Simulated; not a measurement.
# Phonons of ScAl

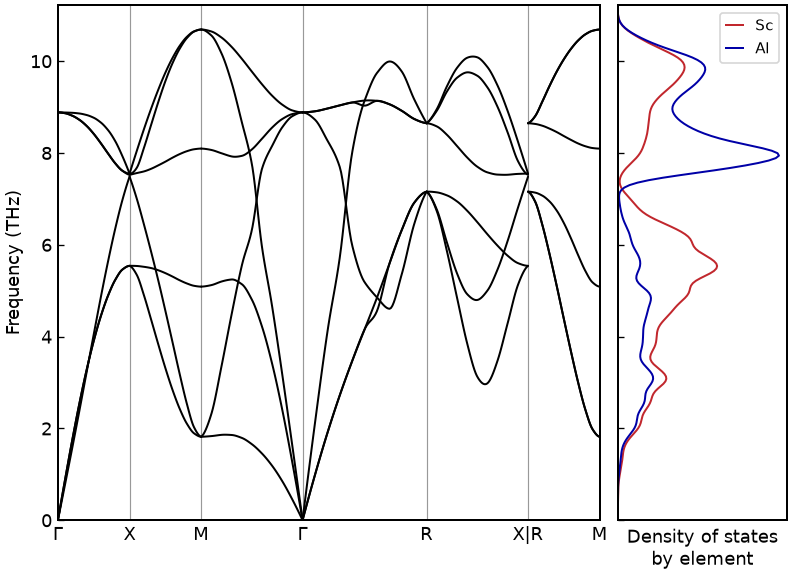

ScAl, cubic, space group Pm3̄m (No. 221), with a = 3.307 Å. Frequencies computed with LDA by linear response on a 4 × 4 × 4 mesh of wavevectors (a plane-wave cutoff of 420 eV and 12 × 12 × 12 k-points), at the computed lattice constants. The density of states is smoothed a little.

The primitive cell holds two atoms, which makes six branches: three acoustic ones and three optical ones. Half of the modes lie below 7.22 THz. The zero-point energy comes to 41.6 meV per atom.

```
point                  frequencies (THz)
    Γ               0.00 (3×), 8.88 (3×)
    X   5.54 (2×), 7.48, 7.52, 7.55 (2×)
    M  1.82 (2×), 5.09, 8.09, 10.69 (2×)
    R               7.16 (3×), 8.65 (3×)
```

The run says nothing on whether this crystal structure is the stable one.

Cost of the run (DFPT phonons, LDA, ScAl, 2 atoms, k-mesh 12×12×12, cutoff 420 eV, q-mesh 4×4×4): 3.8 min of wall time on 4 threads of Arm Neoverse N1, shared host.
